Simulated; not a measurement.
# Monolayer Sc2CCl2: surface electronic structure, part 3 of 3

How far below the vacuum do the levels of monolayer Sc2CCl2 lie, and where along the normal do they sit?

DFT, PBEsol, plane-wave PAW, default files, scalar-relativistic.

So far, ionisation potential, upper face (eV): step 3 (relaxation) 5.87.

## Step 4: Layer-resolved bands, DOS and potential (continued)

Regions along c: top from 11.5 to 17.3 Å, middle from 9.8 to 11.0 Å. The top region's edge passes close to a layer, so the weights are only a guide.

States with weight above 0.08 nearest the zero at K of the zone, within the window kept, -5.2 to 4.1 eV (levels that the program groups as degenerate share a row):

```
E (eV)  weight, total  weight, top  weight, middle
 -4.49           1.00         0.48            0.01
 -4.49           1.00         0.48            0.01
 -4.26           2.00         0.96            0.06
 -3.55           2.00         0.95            0.02
 -1.57           2.00         0.18            1.30
 -0.64           1.00         0.16            0.32
  3.02           1.00         0.32            0.11
  3.40           2.00         0.51            0.40
```

States with weight above 0.08 nearest the zero at Γ of the zone, within the window kept, -5.2 to 4.1 eV (levels that the program groups as degenerate share a row):

```
E (eV)  weight, total  weight, top  weight, middle
 -4.74           1.00         0.42            0.06
 -3.78           1.00         0.46            0.06
 -2.46           2.00         0.88            0.13
 -2.25           2.00         0.97            0.01
 -1.01           1.00         0.24            0.24
  0.00           2.00         0.33            0.99
  2.52           2.00         0.53            0.31
  2.74           1.00         0.31            0.20
  4.00           2.00         0.60            0.20
  4.05           2.00         0.61            0.17
```

States with weight above 0.08 nearest the zero at M of the zone, within the window kept, -5.2 to 4.1 eV (levels that the program groups as degenerate share a row):

| E (eV) | weight, total | weight, top | weight, middle |
| --- | --- | --- | --- |
| -5.03 | 1.00 | 0.49 | 0.01 |
| -3.78 | 1.00 | 0.43 | 0.07 |
| -3.60 | 1.00 | 0.47 | 0.01 |
| -2.92 | 1.00 | 0.47 | 0.03 |
| -2.86 | 1.00 | 0.49 | 0.00 |
| -1.90 | 1.00 | 0.14 | 0.57 |
| -0.77 | 1.00 | 0.17 | 0.30 |
| -0.30 | 1.00 | 0.10 | 0.65 |
| 0.75 | 1.00 | 0.27 | 0.20 |
| 3.88 | 1.00 | 0.31 | 0.18 |

The largest force component on a free atom is 0.077 eV/Å. The relaxation held a dispersion term that this run leaves out, so the two needn't agree; the term doesn't enter the levels.

## Step 5: Before relaxation

The unrelaxed cell shows how much of the result comes from relaxation.

Contents of input.yaml:

```yaml
crystal:
  lattice:
    - [3.443929292, 0.0, 0.0]
    - [-1.721964646, 2.982530256, 0.0]
    - [0.0, 0.0, 20.7910385691]
  atoms:
    - { symbol: Cl, position: [0.333333333, 0.666666667, 0.63926766] }
    - { symbol: Sc, position: [0.666666667, 0.333333333, 0.559165816] }
    - { symbol: C, position: [0.0, 0.0, 0.5] }
    - { symbol: Sc, position: [0.333333333, 0.666666667, 0.440834184] }
    - { symbol: Cl, position: [0.666666667, 0.333333333, 0.36073234] }
kpoints:
  mp_grid: { grid: [12, 12, 1] }
scf:
  occupations: { method: fermi_dirac, width: 0.02 }
  n_extra_bands: 8
hamiltonian:
  xc: pbesol
  pseudopotentials: { kind: paw }
output:
  forces: true
  write_potential: true
  volumetric_format: []
  efg: { contact_densities: true }
  dos:
    projected: true
    de: 0.05
    e_range: [-30, 12]
    method: { smearing: { sigma: 0.12, scheme: gaussian } }
  eigenstates:
    kpoints:
      - [0.33333333, 0.33333333, 0.0]
      - [0.31666667, 0.31666667, 0.0]
      - [0.3, 0.3, 0.0]
      - [0.28333333, 0.28333333, 0.0]
      - [0.26666667, 0.26666667, 0.0]
      - [0.25, 0.25, 0.0]
      # [... 40 more points ...]
      - [0.36666667, 0.26666667, 0.0]
      - [0.35, 0.3, 0.0]
    e_range: [-8.0, 6.0]
    unfold:
      supercell_matrix: [[1, 0, 0], [0, 1, 0], [0, 0, 1]]
      layers:
        axis: 3
        edges: [0.168342, 0.445158, 0.470417, 0.529583, 0.554842, 0.831658]
```

Run with:

```sh
$ dft run input.yaml --threads 2 --pin off --max-ram 4096MiB --backend cpu --events-out ev --progress --plain --runs-dir out
```

Numbers of over 12 decimals in the logs are rounded to 6 here.

The log of the run:

```text
[...]
Crystal: 5 atoms, lattice volume = 213.558 Å³
Basis set: ecut = 420 eV, 4113 PW (Γ), exchange–correlation on 48×48×288 points (8 copies of the dense FFT grid, shifted against one another)
Bands: 28, of which v1, the nominal top of the filled ones, is band 20 counted from 1 (19 counted from 0)
Symmetry: 12 space group operations
[...]
k-points: 19 of 144
[...]
SCF iter   1: F=—  HF=-6599.053717 eV  |F-HF|=—  |Δ(HF+E_count)|=         —  Δρ=3.51e-3  dr2=8.06e-2  ethr=1.77e-3  ⟨swp⟩=7.2  Hψ=2573  notcnv=0
[...]
SCF iter   9: F=-6599.038373 eV  HF=-6599.038373 eV  |F-HF|=1.07e-8  |Δ(HF+E_count)|=   3.29e-7  Δρ=2.39e-6  dr2=1.34e-8  ethr=2.50e-10  ⟨swp⟩=15.3  Hψ=4374  notcnv=0
SCF 1 converged in 9 iterations: F = -6599.038373 eV  dr2 = 1.34e-8
[...]
SCF converged after 9 iterations
Free energy (F): -6599.038373 eV
[...]
Internal energy: -6599.038373 eV  (E = F + TS)
E sigma→0 (E₀):  -6599.038373 eV
Fermi energy:    0.071975 eV
[...]
--- Forces (eV/Å), atoms counted from 1 ---
  atom   1  Cl    -0.00000000    -0.00000000    -0.22176508
  atom   2  Sc    -0.00000000     0.00000000    -0.04057717
  atom   3  C     -0.00000000     0.00000000     0.00000000
  atom   4  Sc     0.00000000    -0.00000000     0.04057717
  atom   5  Cl    -0.00000000     0.00000000     0.22176508
  max |Σ_I F_I| component: 2.78e-17 eV/Å
[...]
atom   1  Cl V_zz =    +1.255213   η = 0.0000   by run symmetry: allowed
            electrostatic potential = -1768.445845 V   contact ρ = 24017.783927 e/Å³
  atom   2  Sc V_zz =    +0.261562   η = 0.0000   by run symmetry: allowed
            electrostatic potential = -2359.693365 V   contact ρ = 48426.752041 e/Å³
  atom   3  C  V_zz =    +0.012513   η = 0.0000   by run symmetry: allowed
            electrostatic potential = -407.832926 V   contact ρ = 862.228936 e/Å³
  atom   4  Sc V_zz =    +0.261562   η = 0.0000   by run symmetry: allowed
            electrostatic potential = -2359.693365 V   contact ρ = 48426.752041 e/Å³
  atom   5  Cl V_zz =    +1.255213   η = 0.0000   by run symmetry: allowed
            electrostatic potential = -1768.445845 V   contact ρ = 24017.783927 e/Å³
--- Band table (eV; the first three rows and the last of 19) ---
  k-point 0: bands = [... 16 lower, -2.6165, -1.2345, -0.3393, -0.3393, 2.0981, 2.0981, 2.3889, 3.5056, ... 4 higher]
  k-point 1: bands = [... 16 lower, -2.6565, -1.1922, -0.5742, -0.3986, 1.9720, 2.2131, 2.4564, 3.4287, ... 4 higher]
  k-point 2: bands = [... 16 lower, -2.7647, -1.1534, -1.0193, -0.5141, 1.6115, 2.5089, 2.6474, 3.3928, ... 4 higher]
  k-point 18: bands = [... 16 lower, -3.7977, -1.8387, -1.8387, -0.8864, 2.6071, 2.9090, 2.9090, 3.9615, ... 4 higher]
```

It took 10 s on 2 threads of Arm Neoverse V2, shared host; peak memory 0.56 GiB.

Numbers from this step:

```yaml
free_energy: -6599.0384 eV
fermi_energy: 0.07198 eV
gap_on_the_k_mesh: 0.8283 eV
share_of_occupied_states_in_no_projected_shell: 0.0044 of the occupied states in the window
ionisation_potential_upper_face: 5.960 eV
upper_vacuum_level_less_the_lowest_empty_level_kohn_sham_affinity: 5.131 eV
ionisation_potential_lower_face: 5.960 eV
```

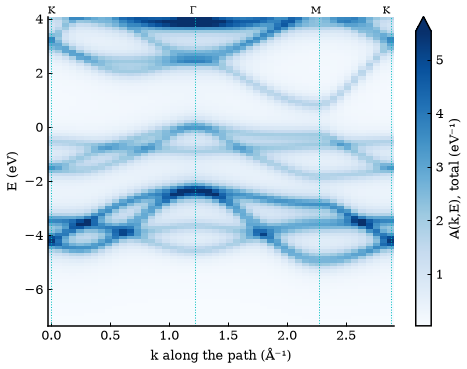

A(k,E), total over k along the path and E. Zero: valence-band maximum.

Peaks of A(k,E) at the labelled points: for each region the eleven nearest the zero at most, each over 6 % of that point's highest, and the highest may be left out; weight and spread sum the levels within three half widths or 0.3 eV, so near peaks share levels. Peaks of the spectral function, the first 40 of 55 rows:

```csv
point,weight on,E (eV),A (1/eV),weight near the peak,rms spread of levels (eV)
K,total,-4.21,5.335,4,0.1
K,total,-3.47,3.673,2,0
K,total,-1.51,3.326,2,0
K,total,-0.55,1.784,1,0
K,total,3.23,3.868,3,0.142
K,top,-4.21,2.566,1.932,0.1
K,top,-3.47,1.731,0.95,0
K,top,-1.51,0.33,0.177,0
K,top,-0.55,0.299,0.166,0
K,top,3.23,1.042,0.834,0.146
K,middle,-1.51,2.079,1.294,0
K,middle,-0.55,0.589,0.313,0
K,middle,3.23,0.695,0.501,0.125
Γ,total,-4.57,1.734,1,0
Γ,total,-3.65,1.844,1,0
Γ,total,-2.37,5.431,4,0.089
Γ,total,-0.89,1.902,1,0
Γ,total,-0.01,3.358,2,0
Γ,total,2.45,3.905,3,0.137
Γ,total,3.89,7.77,5,0.041
Γ,top,-4.57,0.731,0.42,0
Γ,top,-3.65,0.849,0.466,0
Γ,top,-2.35,2.523,1.87,0.089
Γ,top,-0.89,0.471,0.237,0
Γ,top,-0.01,0.562,0.317,0
Γ,top,2.45,1.079,0.847,0.14
Γ,top,3.89,2.383,1.536,0.041
Γ,middle,-3.65,0.107,0.056,0
Γ,middle,-2.45,0.208,0.119,0.038
Γ,middle,-0.89,0.466,0.24,0
Γ,middle,-0.01,1.609,0.996,0
Γ,middle,2.45,0.627,0.507,0.142
Γ,middle,3.91,0.863,0.555,0.045
M,total,-4.91,2.611,2,0.106
M,total,-3.59,3.023,2,0.086
M,total,-2.85,3.477,2,0.025
M,total,-1.81,1.852,1,0
M,total,-0.65,2.078,2,0.193
M,total,-0.31,2.074,2,0.193
M,total,0.83,1.73,1,0
```

The DOS has structure finer than the step of the table below, so its rows give means over 2.5 eV, whole bins alone (the curve runs from -28.9 to 3.59 eV). Peaks (eV: height): total -26.81: 33.4, -14.91: 9.42, -3.71: 9.33, -0.71: 8.03; Cl 3p -4.51: 4.12, -3.71: 7.57, -2.81: 4.78; C 2p -1.61: 1.72, -0.71: 4.34; Sc 3d -0.71: 2.67, 1.89: 1.85, 2.49: 2.24, 3.29: 1.99; C 2s -7.81: 2.38.

* holds the states left over by the projection beside any projected weight of its own. The DOS by E, zero at the valence-band maximum; means over each step; 7 of 9 lines; values in states/eV/cell:

```csv
E (eV),total,Cl 3p,C 2p,Sc 3d,C 2s,Sc 4s,Sc 4p*
-27.5,4.80,0.0146,0.0273,0.00884,0.00873,0.0103,0
-25.0,0,0,0,0,0,0,0
-22.5,0,0,0,0,0,0,0
-20.0,0,0,0,0,0,0,0
-17.5,0,0,0,0,0,0,0
-15.0,1.60,0.00553,0.00130,0.0569,1.0e-4,0.0786,0.00995
-12.5,0,0,0,0,0,0,0
-10.0,0.0157,3.3e-4,3.3e-5,4.2e-4,0.00877,0.00518,3.2e-4
-7.5,0.784,0.00758,0.00354,0.123,0.513,0.112,0.0178
-5.0,1.97,1.61,0.0548,0.181,0.0115,0.0766,0.0198
-2.5,3.41,2.53,0.352,0.392,0.0183,0.0596,0.0472
0.0,1.97,0.157,0.981,0.762,1.0e-3,0.0236,0.0405
```

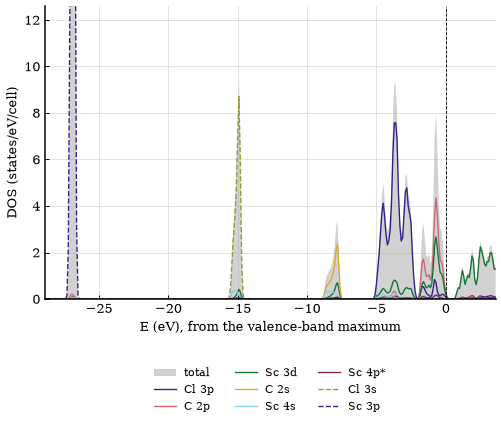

DOS against E. The peaks of deep states run off the scale.

The planar mean, electrostatic potential oscillates, so the rows of the table below give means over windows of 1.73 Å about each position, cut where the curve ends. Its maxima inside the range that stand out by 2 % of the span (Å: eV): 8.2: -2.53, 10.0: -4.10, 10.8: -4.10, 12.6: -2.53. Its minima: 7.5: -6.59, 9.1: -10.6, 10.4: -5.71, 11.7: -10.6, 13.3: -6.59.

From the valence-band maximum. The planar mean, electrostatic potential by z; means over each step:

| z (Å) | planar mean, electrostatic potential (eV) |
| --- | --- |
| 0.86 | 5.96 |
| 2.59 | 5.96 |
| 4.32 | 5.96 |
| 6.05 | 4.89 |
| 7.78 | -4.33 |
| 9.51 | -7.07 |
| 11.24 | -7.06 |
| 12.97 | -4.42 |
| 14.70 | 4.77 |
| 16.43 | 5.96 |
| 18.16 | 5.96 |
| 19.89 | 5.96 |

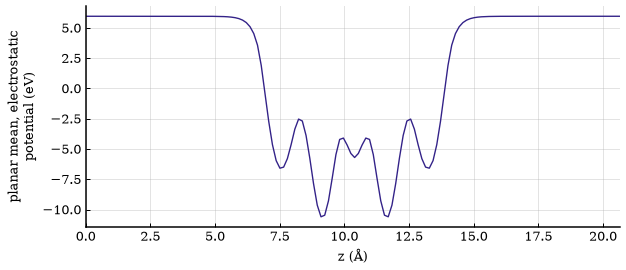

Planar mean, electrostatic potential, plotted against z.

Side by side:

| quantity | this run | base run | difference |
| --- | --- | --- | --- |
| ionisation potential, upper face (eV) | 5.9598 | 5.8762 | 0.0836 |
| upper vacuum level less the lowest empty level (Kohn–Sham affinity) (eV) | 5.1314 | 5.1267 | 0.00470 |
| gap on the k-mesh (eV) | 0.82834 | 0.74953 | 0.0788 |

The two runs differ clearly in the gap on the k-mesh: 0.828 eV against 0.750 eV.

## Step 6: Outcome

| Property | Result |
| --- | --- |
| ionisation potential | 5.88 eV |
| electron affinity (Kohn–Sham) | 5.13 eV |

The valence top of monolayer Sc2CCl2 lies 5.88 eV below the vacuum and the lowest empty level 5.13 eV. The gap on the path is indirect, from Γ to M. At 1486.7 eV the valence spectrum has its highest listed peaks within 13 eV at 2.9 eV (Cl 3p), 3.7 eV (Cl 3p) and 4.6 eV (Cl 3p), and the deeper Sc 3p line at 26.7 eV is higher still (without the spin–orbit splitting that a measurement shows). The shell named is the one with most of the intensity, cross sections included, not always the one with most states there. In the main run, from 1486.7 eV towards hard X-rays the Cl 3s share grows by 18 points, as its cross section falls more slowly with photon energy than those of the shells it gains on. With the starting cell and positions, the ionisation potential moves from 5.88 to 5.96 eV. The structure comes from a computed Materials Project entry, not from a measurement. The affinity uses the Kohn–Sham gap, which is too small, so the true affinity is lower and the true ionisation potential usually higher.

[Logs are printed without paths, hosts, clocks, repeated set-up lines and the standing remarks that a program may print on its own settings, such as how far it seeks lower states.]

[Hosts, paths, dates, database ids (printed as entryN), source tags and the programs' standing remarks are cut or masked in the printed files.]

[Maps of the electrostatic potential energy from the program leave out the sawtooth potential of an applied field or a dipole correction, so their vacuum need not be flat; work functions include it.]
